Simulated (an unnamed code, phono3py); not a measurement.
# Heat carried by phonons in AlAs (F-43m)

How well does the lattice of AlAs conduct heat?

What experiment has found for this phase:
- thermal conductivity 98 W/m/K near room temperature (given in “Combining the AFLOW GIBBS and Elastic Libraries to efficiently and robustly screen thermo-mechanical properties of solids”, 2017, arXiv:1611.05714)

Calculated with the unnamed code; DFT LDA, scalar-relativistic, plane waves, PAW; PAW set soft_1.

## (1) The structure

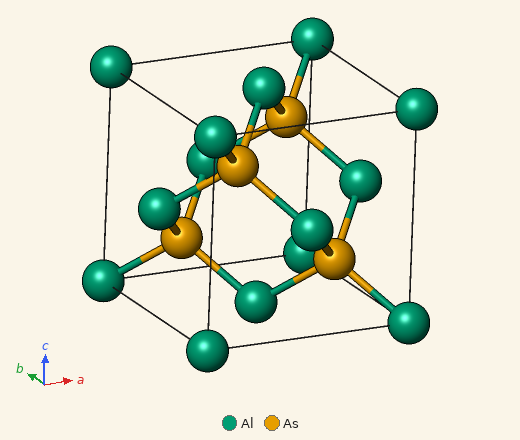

The cell as given, slightly off an axis (aluminium teal, arsenic orange). This picture shows the conventional cell, with its axes. Bonds to atoms that aren't drawn are left out. Some periodic images of atoms are drawn too.

As a file:

```cif
data_structure
_symmetry_space_group_name_H-M 'P 1'
_symmetry_Int_Tables_number 1
_cell_length_a 4.0028
_cell_length_b 4.0028
_cell_length_c 4.0028
_cell_angle_alpha 60.000
_cell_angle_beta 60.000
_cell_angle_gamma 60.000
_cell_volume 45.35
loop_
_atom_site_label
_atom_site_type_symbol
_atom_site_fract_x
_atom_site_fract_y
_atom_site_fract_z
_atom_site_occupancy
Al1 Al 0.00000 0.00000 0.00000 1
As2 As 0.25000 0.25000 0.25000 1
```

## (2) Probe on a coarse mesh

A cheap single point shows whether the cell is a metal or an insulator and how far it is from rest; that sets the k-mesh and the occupations of what follows.

File input.yaml:

```yaml
crystal:
  lattice:
    - [0.0, 2.8304, 2.8304]
    - [2.8304, 0.0, 2.8304]
    - [2.8304, 2.8304, 0.0]
  atoms:
    - { symbol: Al, position: [0.0, 0.0, 0.0] }
    - { symbol: As, position: [0.25, 0.25, 0.25] }
kpoints:
  mp_grid: { grid: [6, 6, 6] }
hamiltonian:
  xc: lda
  pseudopotentials: { kind: paw, paw: { folder: soft_1 }, xc_functional: pbe }
scf:
  occupations: { method: gaussian, width: 0.1 }
  lower_state_search: "off"
output:
  forces: true
  stress: true
  eigenvalues: true
```

Run with:

```console
> dft run input.yaml --threads 8 --pin off --max-ram 19456MiB --backend cpu --events-out ev --progress --plain --runs-dir out
```

Numbers of over 12 decimals in the logs are rounded to 6 here.

Output:

```text
Engine: dft, aarch64-unknown-linux-gnu
Pseudopotentials: kind: paw
Pseudopotential: Al, paw, valence charge 3, recommended cutoff 420 eV (normal), soft_1/Al.paw
Pseudopotential: As, paw, valence charge 15, recommended cutoff 420 eV (normal), soft_1/As.paw
Functional definition: SPW92
  exchange = slater_x
  correlation = pw_c
Crystal: 2 atoms, lattice volume = 45.350 Å³
Basis set: ecut = 420 eV, 893 PW (Γ)
Bands: 13, of which v1, the nominal top of the filled ones, is band 9 counted from 1 (8 counted from 0)
Symmetry: 24 space group operations
Space group: F-43m (ITA 216), of the structure as read, at distance tolerance 3.6e-5 Å
k-points: 16 of 216 (time reversal used)
Non-local potential: Al, projectors of the file, l = 0: 2, l = 1: 2, l = 2: 1
Non-local potential: As, projectors of the file, l = 0: 2, l = 1: 2, l = 2: 3, l = 3: 1
PAW form: soft (Blöchl's): semilocal exchange-correlation on the pseudo side does not see the compensation charge
PAW frozen core: Al, regenerated for the run's functional, and the local potential with it (the file was generated under x = pbe(κ = 0.804, μ = 0.219515), c = pbe(β = 0.066725))
PAW frozen core: As, regenerated for the run's functional, and the local potential with it (the file was generated under x = pbe(κ = 0.804, μ = 0.219515), c = pbe(β = 0.066725))
PAW one-centre angular grid: Al, 110 points (default); XC on 64 Gauss nodes
PAW one-centre angular grid: As, 590 points (default); XC on 64 Gauss nodes
Initial density: superposition of atomic densities (chi_scale 0.1, normalization cell, long waves kept (reshape's long-wave potential 0.00 eV rms))
Initial wavefunctions: pseudopotential atomic-orbital guess
Functional: x = slater, c = lda
SCF iter   1: F=—  HF=-5287.740397 eV  |F-HF|=—  |Δ(HF+E_count)|=         —  Δρ=3.74e-2  dr2=7.66e-1  ethr=3.10e-3  ⟨swp⟩=5.2  Hψ=1227  notcnv=0
preconditioner: auto → none  [insulator: Δε(μ)=1.907 eV  Ē_g=10.123 eV  σ=0.100 eV  W_gap=1.00  n_scr=14 (ndim 8)  ℏωp=15.6 eV  f_vac=0.000  D(μ)=0.00/eV (n_scr^D=0)  ε∞_Penn≈3.4]
SCF iter   2: F=—  HF=-5287.508411 eV  |F-HF|=—  |Δ(HF+E_count)|=   2.32e-1  Δρ=1.58e-2  dr2=8.41e-2  ethr=3.10e-3  ⟨swp⟩=2.1  Hψ=423  notcnv=0
SCF iter   3: F=—  HF=-5287.483374 eV  |F-HF|=—  |Δ(HF+E_count)|=   2.50e-2  Δρ=4.27e-3  dr2=8.67e-3  ethr=4.67e-4  ⟨swp⟩=2.5  Hψ=403  notcnv=0
SCF iter   4: F=—  HF=-5287.479801 eV  |F-HF|=—  |Δ(HF+E_count)|=   3.57e-3  Δρ=9.00e-4  dr2=2.07e-4  ethr=4.82e-5  ⟨swp⟩=2.1  Hψ=346  notcnv=0
SCF iter   5: F=—  HF=-5287.479758 eV  |F-HF|=—  |Δ(HF+E_count)|=   4.31e-5  Δρ=1.70e-4  dr2=5.00e-6  ethr=1.15e-6  ⟨swp⟩=2.0  Hψ=287  notcnv=0
SCF iter   6: F=—  HF=-5287.479758 eV  |F-HF|=—  |Δ(HF+E_count)|=   2.60e-8  Δρ=2.02e-5  dr2=6.60e-8  ethr=5.56e-10  ⟨swp⟩=3.9  Hψ=1058  notcnv=0
SCF iter   7: F=-5287.479758 eV  HF=-5287.479758 eV  |F-HF|=5.16e-10  |Δ(HF+E_count)|=   1.99e-8  Δρ=8.90e-7  dr2=2.46e-10  ethr=3.67e-10  ⟨swp⟩=4.7  Hψ=837  notcnv=0
SCF 1 converged in 7 iterations: F = -5287.479758 eV  dr2 = 2.46e-10
  greatest PAW one-centre occupation: 0.999 electrons in one spin orbital (limit 2), on the As atom at site 1 (counted from 0), in its partial waves of l = 2
SCF converged after 7 iterations
Free energy (F): -5287.479758 eV
Harris-Foulkes:  -5287.479758 eV  (|F-HF|=5.16e-10)
Internal energy: -5287.479758 eV  (E = F + TS)
E sigma→0 (E₀):  -5287.479758 eV
Fermi energy:    6.542240 eV
--- Per-component energies (eV) ---
  E_band       = -277.046931
  E_kinetic    = 121.371193
  E_local      = -2387.137149  (includes V_loc(G=0)·N_el)
  E_nonlocal   = -378.967068
  E_hartree    = 1296.823452
  E_xc         = -107.756797
  E_vxc        = -103.689034  (∫ρ·V_xc dr)
  E_paw        = -2377.608269  (= ΣΔE_a)
  E_vpaw       = -122.270823  (= ΣTr[D̂ρ^β])
  E_aug_tail   = -0.000008  (compensation charges beyond the density's cutoff)
  E_ewald      = -1456.336059
  E_core_change = 2.130946  (= ΣΔE_core)
  E_smearing   = -0.000000  (= −TS)
  E_closure    = 0.000000  (closes the sum)
  Σ components = -5287.479758   (vs F -5287.479758, Δ=0.00e0)
--- Forces (eV/Å), atoms counted from 1 ---
  atom   1  Al     0.00000000    -0.00000000     0.00000000
  atom   2  As    -0.00000000    -0.00000000     0.00000000
  max |Σ_I F_I| component: 1.79e-16 eV/Å
--- Stress (GPa, compression-positive) ---
       -1.222238      -0.000000      -0.000000
       -0.000000      -1.222238       0.000000
       -0.000000       0.000000      -1.222238
  P = ⅓ Tr σ = -1.2222 GPa (-12.222 kbar)
--- Band table (eV; the first three rows and the last of 16) ---
  k-point 0: bands = [... 5 lower, -6.0397, 5.8690, 5.8690, 5.8690, 7.7166, 10.1315, 10.1315, 10.1315]
  k-point 1: bands = [... 5 lower, -5.7736, 3.7394, 5.6075, 5.6075, 8.5584, 10.5640, 10.5640, 10.9653]
  k-point 2: bands = [... 5 lower, -5.1017, 1.3543, 5.2097, 5.2097, 8.1124, 10.6996, 10.6996, 13.2219]
  k-point 15: bands = [... 5 lower, -4.0725, 0.6717, 2.9247, 3.1756, 8.9616, 9.9091, 12.9030, 13.6194]
```

The job ended after 0.82 s (8 threads of Arm Neoverse V2, shared host; peak memory 0.3 GiB).

Reading the cycles: dr2 is the Hartree energy of the density residual (eV), the measure of convergence; HF is the Harris–Foulkes estimate of the energy, which meets the free energy F at convergence.

This step gave:

| Item | Value |
| --- | --- |
| pressure | -1.222 GPa |
| gap on the k-mesh | 1.347 eV |
| volume per atom | 22.67 Å³/atom |

The start is under -1.2 GPa at this level and looks like an insulator or semiconductor on this mesh.

## (3) Relaxation

Phonons are second derivatives about a minimum, so cell and atoms are relaxed first, inside the symmetry of the start.

input.yaml, the sections that differ from step 2:

```yaml
kpoints:
  mp_grid: { grid: [8, 8, 8] }
scf:
  occupations: { method: gaussian, width: 0.02 }
  lower_state_search: "off"
relax:
  adjacent_minimum: "off"
  f_tol: 0.005
  max_steps: 80
  cell: { stress_tol: 0.05 }
# crystal, hamiltonian, output: as in step 2
```

Output:

```text
[...]
Crystal: 2 atoms, lattice volume = 45.350 Å³
Basis set: ecut = 420 eV, 893 PW (Γ)
Bands: 13, of which v1, the nominal top of the filled ones, is band 9 counted from 1 (8 counted from 0)
Symmetry: 24 space group operations
[...]
k-points: 29 of 512 (time reversal used)
[...]
SCF iter   1: F=—  HF=-5287.747976 eV  |F-HF|=—  |Δ(HF+E_count)|=         —  Δρ=3.72e-2  dr2=7.57e-1  ethr=3.10e-3  ⟨swp⟩=5.8  Hψ=2314  notcnv=0
[...]
SCF iter   7: F=-5287.491113 eV  HF=-5287.491113 eV  |F-HF|=5.69e-10  |Δ(HF+E_count)|=   2.11e-8  Δρ=9.54e-7  dr2=3.08e-10  ethr=3.83e-10  ⟨swp⟩=5.0  Hψ=1714  notcnv=0
SCF 1 converged in 7 iterations: F = -5287.491113 eV  dr2 = 3.08e-10
[...]
relax step   1: F+E_penalty+E_count = -5287.49111308 eV  Δ(F+E_penalty+E_count) = +0.000e0 eV  max|allowed force component| = 9.483e-17 eV/Å  Δτ_max = 0.0000 Å  P = -1.235 GPa  Ω = 45.350 Å³  (7 SCF iters, dr2 threshold 1.00e-7 eV, accepted)
Crystal: 2 atoms, lattice volume = 44.688 Å³
[...]
iter 1 solved again at ethr=2.16e-6 eV; its pass at ethr=3.10e-3 eV (dr2=3.90e-4 eV) is discarded
[...]
SCF iter   4: F=-5287.494118 eV  HF=-5287.494118 eV  |F-HF|=3.55e-8  |Δ(HF+E_count)|=   1.78e-6  Δρ=2.07e-5  dr2=1.17e-7  ethr=1.11e-9  ⟨swp⟩=3.3  Hψ=1631  notcnv=0
SCF 2 converged in 4 iterations: F = -5287.494118 eV  dr2 = 1.17e-7
relax step   2: F+E_penalty+E_count = -5287.49411789 eV  Δ(F+E_penalty+E_count) = -3.005e-3 eV  max|allowed force component| = 2.835e-17 eV/Å  Δτ_max = 0.0000 Å  P = -0.166 GPa  Ω = 44.688 Å³  energy of the carried Pulay correction = +8.259e-5 eV  (4 SCF iters, dr2 threshold 2.00e-7 eV, accepted)
Crystal: 2 atoms, lattice volume = 44.587 Å³
[...]
SCF iter   4: F=-5287.494182 eV  HF=-5287.494182 eV  |F-HF|=5.59e-10  |Δ(HF+E_count)|=   5.49e-8  Δρ=3.54e-6  dr2=3.13e-9  ethr=3.82e-10  ⟨swp⟩=4.0  Hψ=1203  notcnv=0
SCF 3 converged in 4 iterations: F = -5287.494182 eV  dr2 = 3.13e-9
relax step   3: F+E_penalty+E_count = -5287.49418157 eV  Δ(F+E_penalty+E_count) = -6.368e-5 eV  max|allowed force component| = 3.220e-17 eV/Å  Δτ_max = 0.0000 Å  P = +0.005 GPa  Ω = 44.587 Å³  energy of the carried Pulay correction = +9.530e-5 eV  (4 SCF iters, dr2 threshold 6.88e-8 eV, accepted)
[...]
SCF iter   4: F=-5287.494093 eV  HF=-5287.494093 eV  |F-HF|=1.82e-11  |Δ(HF+E_count)|=  1.26e-10  Δρ=4.12e-7  dr2=1.63e-11  ethr=1.00e-12  ⟨swp⟩=4.3  Hψ=1780  notcnv=0
SCF 4 converged in 4 iterations: F = -5287.494093 eV  dr2 = 1.63e-11
relax step   4: F+E_penalty+E_count = -5287.49409272 eV  Δ(F+E_penalty+E_count) = +8.886e-5 eV  max|allowed force component| = 3.325e-17 eV/Å  Δτ_max = 0.0000 Å  P = +0.002 GPa  Ω = 44.587 Å³  stress off target by 1.91e-3 GPa  SCF on the basis re-selected at this cell (its energy is not comparable with the rows above)  (4 SCF iters)
basis re-selected at this cell: Δ(F+E_penalty+E_count) = +8.886e-5 eV, ΔP = -0.003 GPa vs the last step (what re-selecting the basis moved, of the pressure what is left beyond the Pulay correction that the steps carried, after the strain that the cell walked since its last selection, with what the two solves' SCF thresholds leave and, on support functions, any second-order correction that the steps lacked; it is no m [...]
SCF converged after 4 iterations
Free energy (F): -5287.494093 eV
[...]
Internal energy: -5287.494093 eV  (E = F + TS)
E sigma→0 (E₀):  -5287.494093 eV
Fermi energy:    6.707099 eV
[...]
--- Stress (GPa, compression-positive) ---
        0.001913       0.000000       0.000000
        0.000000       0.001913       0.000000
        0.000000       0.000000       0.001913
  P = ⅓ Tr σ = 0.0019 GPa (0.019 kbar)
--- Band table (eV; the first three rows and the last of 29) ---
  k-point 0: bands = [... 5 lower, -5.9580, 6.0452, 6.0452, 6.0452, 8.0291, 10.3419, 10.3419, 10.3419]
  k-point 1: bands = [... 5 lower, -5.8029, 4.5865, 5.8826, 5.8826, 8.7979, 10.6260, 10.6260, 10.7304]
  k-point 2: bands = [... 5 lower, -5.3724, 2.6026, 5.5623, 5.5623, 8.6131, 10.9623, 10.9623, 12.4703]
  k-point 28: bands = [... 5 lower, -3.9273, 0.9120, 2.7924, 3.1611, 10.3065, 11.7059, 11.7313, 12.0531]
--- Relaxed structure (3 steps of the walk, 3 accepted, 1 SCFs on fresh bases) ---
  F+E_penalty+E_count = -5287.49409272 eV   max|allowed force component| = 3.325e-17 eV/Å   (the final SCF, on the basis selected at the relaxed cell)
  cell:  # Å, volume = 44.5866 Å³
    - [0, 2.814437, 2.814437]
    - [2.814437, 0, 2.814437]
    - [2.814437, 2.814437, 0]
  atoms:
    - { symbol: Al, position: [0, 0, 0] }
    - { symbol: As, position: [0.25, 0.25, 0.25] }
```

It took 1.4 s on 8 threads; peak memory 0.35 GiB.

Step by step:

| step | energy less that of the first step (eV) | largest force component (eV/Å) | pressure (GPa) | volume (Å³) |
| --- | --- | --- | --- | --- |
| 1 | 0.0000 | 0.0000 | -1.23 | 45.35 |
| 2 | -0.0030 | 0.0000 | -0.17 | 44.69 |
| 3 | -0.0031 | 0.0000 | 0.00 | 44.59 |
| 4* | -0.0030 | 0.0000 | 0.00 | 44.59 |

Relaxation steps marked * repeat the geometry before them on a plane-wave basis chosen anew for their cell, so energy and pressure can jump there.

The run keeps the 24 symmetry operations that it works with, so distortions that break them were not tested.

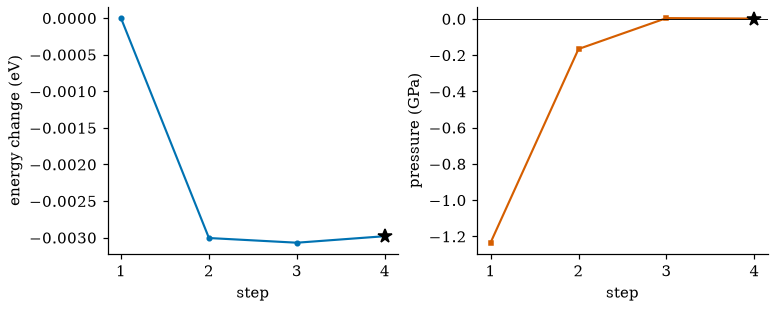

Energy and pressure along the relaxation. Stars mark steps on a basis chosen anew.

| conventional cell, symmetrised | before | after | change |
| --- | --- | --- | --- |
| a (Å) | 5.661 | 5.629 | -0.6 % |
| b (Å) | 5.661 | 5.629 | -0.6 % |
| c (Å) | 5.661 | 5.629 | -0.6 % |
| volume (Å³/atom) | 22.67 | 22.29 | -1.7 % |

Final coordinates:

```
Al As
1.0
     0.00000    2.81444    2.81444
     2.81444    0.00000    2.81444
     2.81444    2.81444    0.00000
Al As
1 1
Direct
  0.00000 0.00000 0.00000
  0.25000 0.25000 0.25000
```

This step gave:

| Quantity | Value |
| --- | --- |
| pressure | 0.001913 GPa |
| gap on the k-mesh | 1.324 eV |
| volume per atom | 22.29 Å³/atom |

The relaxation ends with a pressure of 0.00 GPa.

## (4) Tight relaxation

The relaxation is repeated with tighter thresholds on force and stress, since phonons are sensitive to what is left; a change of mesh or smearing in the input moves the cell too.

input.yaml, the sections that differ from step 3:

```yaml
crystal:
  lattice:
    - [0.0, 2.814436708, 2.814436708]
    - [2.814436708, 0.0, 2.814436708]
    - [2.814436708, 2.814436708, 0.0]
  atoms:
    - { symbol: Al, position: [0.0, 0.0, 0.0] }
    - { symbol: As, position: [0.25, 0.25, 0.25] }
kpoints:
  mp_grid: { grid: [9, 9, 9] }
scf:
  occupations: { method: fixed }
  lower_state_search: "off"
relax:
  adjacent_minimum: "off"
  f_tol: 0.001
  max_steps: 60
  cell: { stress_tol: 0.01 }
# hamiltonian, output: as in step 3
```

Output:

```text
[...]
Crystal: 2 atoms, lattice volume = 44.587 Å³
Basis set: ecut = 420 eV, 893 PW (Γ)
Bands: 13, of which v1, the nominal top of the filled ones, is band 9 counted from 1 (8 counted from 0)
Symmetry: 24 space group operations
[...]
k-points: 35 of 729 (time reversal used)
[...]
k-point 34: bands = [... 5 lower, -3.9821, 0.9234, 2.7455, 3.4281, 10.0956, 11.2617, 11.4727, 13.2262]
--- Relaxed structure (1 steps of the walk, 1 accepted, 1 SCFs on fresh bases) ---
[...]
cell:  # Å, volume = 44.5866 Å³
    - [0.0, 2.814436708, 2.814436708]
    - [2.814436708, 0.0, 2.814436708]
    - [2.814436708, 2.814436708, 0.0]
  atoms:
    - { symbol: Al, position: [0.0, 0.0, 0.0] }
    - { symbol: As, position: [0.25, 0.25, 0.25] }
[key lines of the parts left out:]
SCF converged after 5 iterations
Free energy (F): -5287.495204 eV
Fermi energy:    6.044503 eV
P = ⅓ Tr σ = 0.0023 GPa (0.023 kbar)
```

Run time: 0.89 s. Hardware: 8 threads; peak memory 0.35 GiB.

Little changed from the start: no atom moved by 0.005 Å and no cell edge by 0.1 %.

This step gave:

```yaml
pressure: 0.002275 GPa
gap_on_the_k_mesh: 1.395 eV
```

The residual pressure is 0.0023 GPa, small enough for phonons.

## (5) An input with a fault

This input was changed on purpose, to see how the program answers.

input.yaml, the sections that differ from step 4:

```yaml
kpoints:
  mp_grid: { grid: [6, 6, 6] }
scf:
  occupations: { method: fixed }
  lower_state_search: "off"
  max_iter: 80
output:
  eigenvalues: true
phonons:
  supercell: [2, 2, 2]
  dielectric: false
  third_order: { supercell: [2, 2, 2], pair_cutoff: 1.0 }
  lattice_thermal_conductivity:
    qmesh: [9, 9, 9]
    temperatures: [300]
    isotope_mass_variance: [{ species: Al, variance: 0.0 }, { species: As, variance: 0.0 }]
# crystal, hamiltonian: as in step 4
# relax: removed
```

Output:

```text
Error: invalid value for `phonons.third_order.pair_cutoff`: 1.0000 Å reaches no neighbour of site 0 of the crystal (counted from 0; the nearest site to it is 2.4374 Å away), so of that site only on-site third-order constants would be kept, which the sum rule sets to zero whatever the forces; raise pair_cutoff past that separation, and enlarge phonons.third_order.supercell if that is not below half its shortest translation
```

The job ended after 0.08 s (8 threads; peak memory 0.093 GiB).

The program refused the input before any cycle.

The program's message: “Error: invalid value for `phonons.third_order.pair_cutoff`: 1.0000 Å reaches no neighbour of site 0 of the crystal (counted from 0; the nearest site to it is 2.4374 Å away), so of that site only on-si …”

The fault put into the input: a pair cutoff that reaches no neighbour.

(Part 1 of 4 ends here.)

[Logs are printed without paths, hosts, clocks, repeated set-up lines and the standing remarks that a program may print on its own settings, such as how far it seeks lower states.]

[Hosts, paths, dates, database ids (printed as entryN), source tags and the programs' standing remarks are cut or masked in the printed files.]

[A step with changed settings may run another functional than the one named; its input shows which.]
